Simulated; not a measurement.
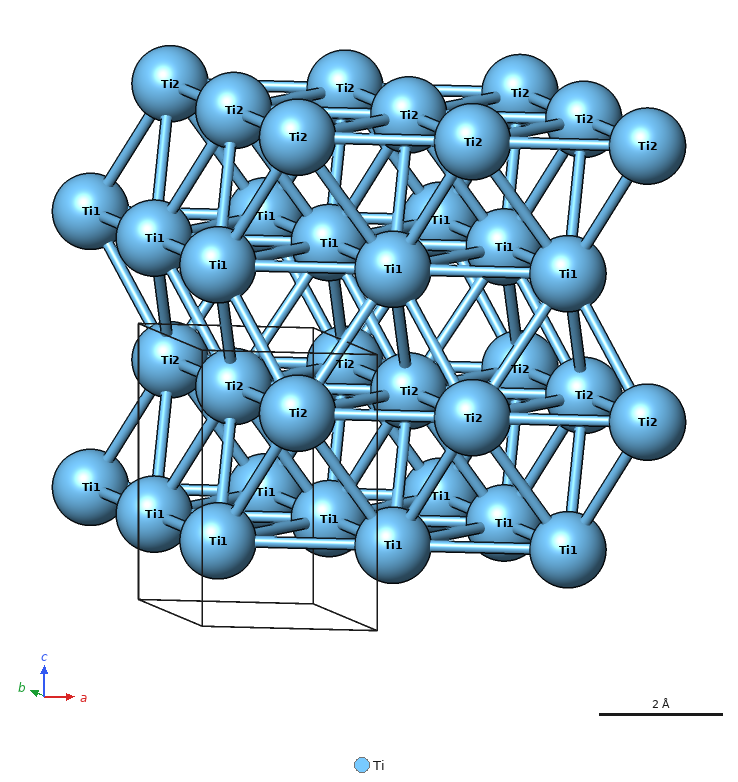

**Figure 1.** The input geometry (ball-and-stick view of the cell of the calculation, repeated 3 × 3 × 2, seen slightly off an axis; atoms are numbered from 1 in the order of the input). Near neighbours in the crystal (not all of them lie inside the picture): Ti has 12 Ti at 2.83 to 2.90 Å.

# Geometry relaxation, with input and output: Ti (part 1 of 2)

- system: Ti (2 atoms in the cell)
- method: DFT, PBE, dispersion d4, plane waves, PAW, no spin polarisation

The structure was made by swapping elements on the sites of another compound; it need not be a known phase. Figures and captions count atoms from 1; the log counts them from 0 in places.

### Output
```
Engine: dft, x86_64-unknown-linux-gnu
Pseudopotentials: kind: paw
Pseudopotential: Ti, paw, valence charge 12, recommended cutoff 420 eV (normal), Ti.paw
Functional definition: PBE
  parameter kappa = 0.804
  parameter beta = 0.06672455060314922
  exchange = pbe_x(kappa = kappa, mu = beta*pi^2/3)
  correlation = pbe_c(beta = beta)
Crystal: 2 atoms, lattice volume = 33.253 Å³
Basis set: ecut = 420 eV, 627 PW (Γ), exchange–correlation on 40×40×64 points (8 copies of the dense FFT grid, shifted against one another)
Bands: 16, of which v1, the nominal top of the filled ones, is band 12 counted from 1 (11 counted from 0)
Symmetry: 24 space group operations
Space group: P63/mmc (ITA 194), of the structure as read, at distance tolerance 3.2e-5 Å
k-points: 222 of 3240
Non-local potential: Ti, projectors of the file, l = 0: 3, l = 1: 2, l = 2: 3, l = 3: 1
PAW form: soft (Blöchl's): semilocal exchange-correlation on the pseudo side does not see the compensation charge
PAW one-centre angular grid: Ti, 590 points (default); XC on 64 Gauss nodes
Initial density: superposition of atomic densities (neutral atoms: chi_scale 0, normalization atom), corrected by the library's trained network
Initial wavefunctions: pseudopotential atomic-orbital guess
Functional: x = pbe(κ = 0.804, μ = 0.2195149727645171), c = pbe(β = 0.06672455060314922)
SCF iter   1: F=—  HF=-4999.736201 eV  |F-HF|=—  |Δ(HF+E_count)|=         —  Δρ=5.29e-3  dr2=4.40e-3  ethr=1.77e-3  ⟨swp⟩=3.5  Hψ=14184  notcnv=0
preconditioner: auto → none  [metal: Δε(μ)=0.007 eV  Ē_g=2.941 eV  σ=0.100 eV  W_gap=0.04  n_scr=8 (ndim 8)  ℏωp=18.2 eV  f_vac=0.000  D(μ)=1.77/eV (n_scr^D=22)  sad-step TF]
SCF iter   2: F=—  HF=-4999.735174 eV  |F-HF|=—  |Δ(HF+E_count)|=   1.03e-3  Δρ=2.73e-3  dr2=1.26e-3  ethr=1.83e-5  ⟨swp⟩=1.0  Hψ=5328  notcnv=0
SCF iter   3: F=—  HF=-4999.735266 eV  |F-HF|=—  |Δ(HF+E_count)|=   9.25e-5  Δρ=3.06e-4  dr2=1.21e-5  ethr=5.26e-6  ⟨swp⟩=2.4  Hψ=5056  notcnv=0
SCF iter   4: F=—  HF=-4999.735247 eV  |F-HF|=—  |Δ(HF+E_count)|=   1.89e-5  Δρ=7.60e-5  dr2=1.58e-6  ethr=5.04e-8  ⟨swp⟩=2.1  Hψ=5754  notcnv=0
iter 5 did not close the SCF: its close was put off for the readings that it lacked (scf_convergence_deferred on its scf_iter line)
SCF iter   5: F=-4999.735247 eV  HF=-4999.735247 eV  |F-HF|=6.58e-10  |Δ(HF+E_count)|=   4.88e-7  Δρ=1.18e-5  dr2=2.71e-8  ethr=6.59e-9  ⟨swp⟩=2.2  Hψ=5654  notcnv=0
SCF iter   6: F=-4999.735247 eV  HF=-4999.735247 eV  |F-HF|=6.00e-11  |Δ(HF+E_count)|=   7.54e-9  Δρ=6.66e-7  dr2=4.84e-11  ethr=1.13e-10  ⟨swp⟩=2.0  Hψ=10900  notcnv=0
the search or the solves at the SCF's close seem to have found levels that the self-consistency loop had missed (the run counts 1). By its estimate they hold under 1e-12 electrons; where the run keeps them, the occupations were computed again with them
SCF 1 converged in 6 iterations: F = -4999.735247 eV  dr2 = 4.84e-11
  greatest PAW one-centre occupation: 0.999 electrons in one spin orbital (limit 2), on the Ti atom at site 1 (counted from 0), in its partial waves of l = 0
relax step   1: F+E_penalty+E_count = -4999.73524666 eV  Δ(F+E_penalty+E_count) = +0.000e0 eV  max|allowed force component| = 4.071e-16 eV/Å  Δτ_max = 0.0000 Å  P = +3.449 GPa  Ω = 33.253 Å³  (6 SCF iters, dr2 threshold 1.00e-7 eV, accepted)
Crystal: 2 atoms, lattice volume = 35.108 Å³
Basis set: ecut = 420 eV, 687 PW (Γ), exchange–correlation on 40×40×64 points (8 copies of the dense FFT grid, shifted against one another)
Initial density: handed on by an earlier stage of this run
Initial wavefunctions: those handed on with the density
iter 1 solved again at ethr=5.82e-6 eV; its pass at ethr=3.10e-3 eV (dr2=1.40e-3 eV) is discarded
SCF iter   1: F=—  HF=-4999.737193 eV  |F-HF|=—  |Δ(HF+E_count)|=         —  Δρ=1.99e-3  dr2=1.45e-3  ethr=5.82e-6  ⟨swp⟩=1.1  Hψ=23733  notcnv=0
preconditioner: auto → none  [metal: Δε(μ)=0.034 eV  Ē_g=2.789 eV  σ=0.100 eV  W_gap=0.19  n_scr=8 (ndim 8)  ℏωp=17.7 eV  f_vac=0.000  D(μ)=1.91/eV (n_scr^D=22)]
SCF iter   2: F=—  HF=-4999.736985 eV  |F-HF|=—  |Δ(HF+E_count)|=   2.08e-4  Δρ=7.18e-4  dr2=8.17e-5  ethr=5.82e-6  ⟨swp⟩=2.4  Hψ=5117  notcnv=0
SCF iter   3: F=—  HF=-4999.737053 eV  |F-HF|=—  |Δ(HF+E_count)|=   6.82e-5  Δρ=2.48e-4  dr2=9.87e-6  ethr=3.40e-7  ⟨swp⟩=2.1  Hψ=4141  notcnv=0
iter 4 did not close the SCF: its close was put off for the readings that it lacked (scf_convergence_deferred on its scf_iter line)
SCF iter   4: F=-4999.737068 eV  HF=-4999.737068 eV  |F-HF|=1.54e-8  |Δ(HF+E_count)|=   1.44e-5  Δρ=2.08e-5  dr2=1.15e-7  ethr=4.11e-8  ⟨swp⟩=2.0  Hψ=4338  notcnv=0
iter 5 did not close the SCF: its close was put off for the readings that it lacked (scf_convergence_deferred on its scf_iter line)
SCF iter   5: F=-4999.737068 eV  HF=-4999.737068 eV  |F-HF|=1.52e-9  |Δ(HF+E_count)|=   9.16e-9  Δρ=3.46e-6  dr2=2.36e-9  ethr=4.78e-10  ⟨swp⟩=2.1  Hψ=4581  notcnv=0
SCF iter   6: F=-4999.737068 eV  HF=-4999.737068 eV  |F-HF|=1.09e-11  |Δ(HF+E_count)|=  7.66e-10  Δρ=4.83e-7  dr2=1.99e-11  ethr=9.85e-12  ⟨swp⟩=1.3  Hψ=10750  notcnv=0
SCF 2 converged in 6 iterations: F = -4999.737068 eV  dr2 = 1.99e-11
relax step   2: F+E_penalty+E_count = -4999.73706775 eV  Δ(F+E_penalty+E_count) = -1.821e-3 eV  max|allowed force component| = 2.220e-16 eV/Å  Δτ_max = 0.0000 Å  P = -2.836 GPa  Ω = 35.108 Å³  energy of the carried Pulay correction = -1.830e-4 eV  (6 SCF iters, dr2 threshold 2.00e-7 eV, accepted)
Crystal: 2 atoms, lattice volume = 34.244 Å³
iter 1 solved again at ethr=1.20e-6 eV; its pass at ethr=3.10e-3 eV (dr2=2.89e-4 eV) is discarded
SCF iter   1: F=—  HF=-4999.745324 eV  |F-HF|=—  |Δ(HF+E_count)|=         —  Δρ=9.40e-4  dr2=3.10e-4  ethr=1.20e-6  ⟨swp⟩=2.0  Hψ=23995  notcnv=0
preconditioner: auto → none  [metal: Δε(μ)=0.030 eV  Ē_g=2.865 eV  σ=0.100 eV  W_gap=0.17  n_scr=8 (ndim 8)  ℏωp=17.9 eV  f_vac=0.000  D(μ)=1.83/eV (n_scr^D=22)]
SCF iter   2: F=—  HF=-4999.745274 eV  |F-HF|=—  |Δ(HF+E_count)|=   5.03e-5  Δρ=3.32e-4  dr2=1.66e-5  ethr=1.20e-6  ⟨swp⟩=2.9  Hψ=6230  notcnv=0
SCF iter   3: F=—  HF=-4999.745279 eV  |F-HF|=—  |Δ(HF+E_count)|=   4.53e-6  Δρ=1.16e-4  dr2=2.05e-6  ethr=6.90e-8  ⟨swp⟩=2.1  Hψ=4128  notcnv=0
iter 4 did not close the SCF: its close was put off for the readings that it lacked (scf_convergence_deferred on its scf_iter line)
SCF iter   4: F=-4999.745282 eV  HF=-4999.745282 eV  |F-HF|=7.22e-9  |Δ(HF+E_count)|=   2.94e-6  Δρ=1.12e-5  dr2=3.43e-8  ethr=8.55e-9  ⟨swp⟩=2.0  Hψ=4337  notcnv=0
iter 5 did not close the SCF: its close was put off for the readings that it lacked (scf_convergence_deferred on its scf_iter line)
SCF iter   5: F=-4999.745282 eV  HF=-4999.745282 eV  |F-HF|=2.96e-10  |Δ(HF+E_count)|=  6.80e-10  Δρ=1.52e-6  dr2=4.34e-10  ethr=1.43e-10  ⟨swp⟩=2.1  Hψ=4547  notcnv=0
SCF iter   6: F=-4999.745282 eV  HF=-4999.745282 eV  |F-HF|=9.09e-13  |Δ(HF+E_count)|=  1.67e-10  Δρ=2.00e-7  dr2=3.66e-12  ethr=1.81e-12  ⟨swp⟩=1.1  Hψ=10727  notcnv=0
SCF 3 converged in 6 iterations: F = -4999.745282 eV  dr2 = 3.66e-12
relax step   3: F+E_penalty+E_count = -4999.74528151 eV  Δ(F+E_penalty+E_count) = -8.214e-3 eV  max|allowed force component| = 1.480e-16 eV/Å  Δτ_max = 0.0000 Å  P = -0.104 GPa  Ω = 34.244 Å³  energy of the carried Pulay correction = -9.933e-5 eV  (6 SCF iters, dr2 threshold 2.00e-7 eV, accepted)
Crystal: 2 atoms, lattice volume = 34.211 Å³
iter 1 solved again at ethr=1.06e-9 eV; its pass at ethr=3.10e-3 eV (dr2=2.54e-7 eV) is discarded
SCF iter   1: F=—  HF=-4999.745309 eV  |F-HF|=—  |Δ(HF+E_count)|=         —  Δρ=4.26e-5  dr2=4.67e-7  ethr=1.06e-9  ⟨swp⟩=3.0  Hψ=23790  notcnv=0
preconditioner: auto → none  [metal: Δε(μ)=0.026 eV  Ē_g=2.863 eV  σ=0.100 eV  W_gap=0.14  n_scr=8 (ndim 8)  ℏωp=18.0 eV  f_vac=0.000  D(μ)=1.84/eV (n_scr^D=22)]
iter 2 did not close the SCF: its close was put off for the readings that it lacked (scf_convergence_deferred on its scf_iter line)
SCF iter   2: F=-4999.745303 eV  HF=-4999.745303 eV  |F-HF|=2.89e-8  |Δ(HF+E_count)|=   6.04e-6  Δρ=1.78e-5  dr2=3.56e-8  ethr=1.06e-9  ⟨swp⟩=2.5  Hψ=6008  notcnv=0
iter 3 did not close the SCF: its close was put off for the readings that it lacked (scf_convergence_deferred on its scf_iter line)
SCF iter   3: F=-4999.745303 eV  HF=-4999.745303 eV  |F-HF|=3.91e-9  |Δ(HF+E_count)|=   2.80e-8  Δρ=5.60e-6  dr2=3.22e-9  ethr=1.48e-10  ⟨swp⟩=2.3  Hψ=4382  notcnv=0
iter 4 did not close the SCF: its close was put off for the readings that it lacked (scf_convergence_deferred on its scf_iter line)
SCF iter   4: F=-4999.745303 eV  HF=-4999.745303 eV  |F-HF|=9.09e-13  |Δ(HF+E_count)|=   4.52e-9  Δρ=6.04e-7  dr2=7.36e-11  ethr=1.34e-11  ⟨swp⟩=2.1  Hψ=4441  notcnv=0
iter 5 did not close the SCF: its close was put off for the readings that it lacked (scf_convergence_deferred on its scf_iter line)
SCF iter   5: F=-4999.745303 eV  HF=-4999.745303 eV  |F-HF|=9.09e-13  |Δ(HF+E_count)|=  1.73e-11  Δρ=7.49e-8  dr2=1.30e-12  ethr=1.00e-12  ⟨swp⟩=1.1  Hψ=3675  notcnv=0
SCF iter   6: F=-4999.745303 eV  HF=-4999.745303 eV  |F-HF|=9.09e-13  |Δ(HF+E_count)|=    0.00e0  Δρ=6.82e-9  dr2=4.66e-15  ethr=1.00e-12  ⟨swp⟩=1.0  Hψ=8038  notcnv=0
SCF 4 converged in 6 iterations: F = -4999.745303 eV  dr2 = 4.66e-15
relax step   4: F+E_penalty+E_count = -4999.74530279 eV  Δ(F+E_penalty+E_count) = -2.128e-5 eV  max|allowed force component| = 1.729e-16 eV/Å  Δτ_max = 0.0000 Å  P = +0.006 GPa  Ω = 34.211 Å³  energy of the carried Pulay correction = -9.614e-5 eV  (6 SCF iters, dr2 threshold 5.25e-8 eV, accepted)
Initial wavefunctions: pseudopotential atomic-orbital guess (no wavefunctions were taken with the density)
iter 1 solved again at ethr=1.16e-9 eV; its pass at ethr=3.10e-3 eV (dr2=2.79e-7 eV) is discarded
SCF iter   1: F=—  HF=-4999.745371 eV  |F-HF|=—  |Δ(HF+E_count)|=         —  Δρ=1.62e-4  dr2=2.06e-7  ethr=1.16e-9  ⟨swp⟩=3.0  Hψ=24745  notcnv=0
preconditioner: auto → none  [metal: Δε(μ)=0.025 eV  Ē_g=2.862 eV  σ=0.100 eV  W_gap=0.14  n_scr=8 (ndim 8)  ℏωp=18.0 eV  f_vac=0.000  D(μ)=1.84/eV (n_scr^D=22)]
SCF iter   2: F=—  HF=-4999.745380 eV  |F-HF|=—  |Δ(HF+E_count)|=   9.26e-6  Δρ=8.09e-5  dr2=5.04e-8  ethr=8.56e-10  ⟨swp⟩=1.0  Hψ=3552  notcnv=0
SCF iter   3: F=—  HF=-4999.745385 eV  |F-HF|=—  |Δ(HF+E_count)|=   4.96e-6  Δρ=2.67e-6  dr2=6.79e-10  ethr=2.10e-10  ⟨swp⟩=1.0  Hψ=3552  notcnv=0
iter 4 did not close the SCF: its close was put off for the readings that it lacked (scf_convergence_deferred on its scf_iter line)
SCF iter   4: F=-4999.745385 eV  HF=-4999.745385 eV  |F-HF|=1.64e-11  |Δ(HF+E_count)|=   3.27e-9  Δρ=3.56e-7  dr2=1.33e-11  ethr=2.83e-12  ⟨swp⟩=2.2  Hψ=5757  notcnv=0
iter 5 did not close the SCF: its close was put off for the readings that it lacked (scf_convergence_deferred on its scf_iter line)
SCF iter   5: F=-4999.745385 eV  HF=-4999.745385 eV  |F-HF|=0.00e0  |Δ(HF+E_count)|=  2.00e-11  Δρ=7.21e-8  dr2=1.16e-12  ethr=1.00e-12  ⟨swp⟩=1.0  Hψ=3552  notcnv=0
iter 6 did not close the SCF: its close was put off for the readings that it lacked (scf_convergence_deferred on its scf_iter line)
SCF iter   6: F=-4999.745385 eV  HF=-4999.745385 eV  |F-HF|=0.00e0  |Δ(HF+E_count)|=  1.82e-12  Δρ=1.75e-8  dr2=3.65e-14  ethr=1.00e-12  ⟨swp⟩=1.0  Hψ=3552  notcnv=0
iter 7 did not close the SCF: its close was put off for the readings that it lacked (scf_convergence_deferred on its scf_iter line)
SCF iter   7: F=-4999.745385 eV  HF=-4999.745385 eV  |F-HF|=9.09e-13  |Δ(HF+E_count)|=  1.82e-12  Δρ=2.11e-9  dr2=1.01e-15  ethr=1.00e-12  ⟨swp⟩=1.0  Hψ=3552  notcnv=0
SCF iter   8: F=-4999.745385 eV  HF=-4999.745385 eV  |F-HF|=0.00e0  |Δ(HF+E_count)|=    0.00e0  Δρ=3.17e-10  dr2=2.13e-17  ethr=1.00e-12  ⟨swp⟩=1.0  Hψ=7992  notcnv=0
SCF 5 converged in 8 iterations: F = -4999.745385 eV  dr2 = 2.13e-17
relax step   5: F+E_penalty+E_count = -4999.74538523 eV  Δ(F+E_penalty+E_count) = -8.244e-5 eV  max|allowed force component| = 1.729e-16 eV/Å  Δτ_max = 0.0000 Å  P = +0.004 GPa  Ω = 34.211 Å³  stress off target by 3.17e-2 GPa  SCF on the basis re-selected at this cell (its energy is not comparable with the rows above)  (8 SCF iters)
```

A run of the calculation behind this (2 atoms in its input) needed 50 s (wall time) on one thread of Intel Xeon Platinum 8259CL (Skylake/Cascade Lake), with a peak memory of 0.46 GiB. Launch command: `dft run input.yaml --threads 1 --pin off --max-ram 2560MiB --backend cpu --events-out ev --progress --plain --runs-dir out`. The host was shared, and the program was a development build.
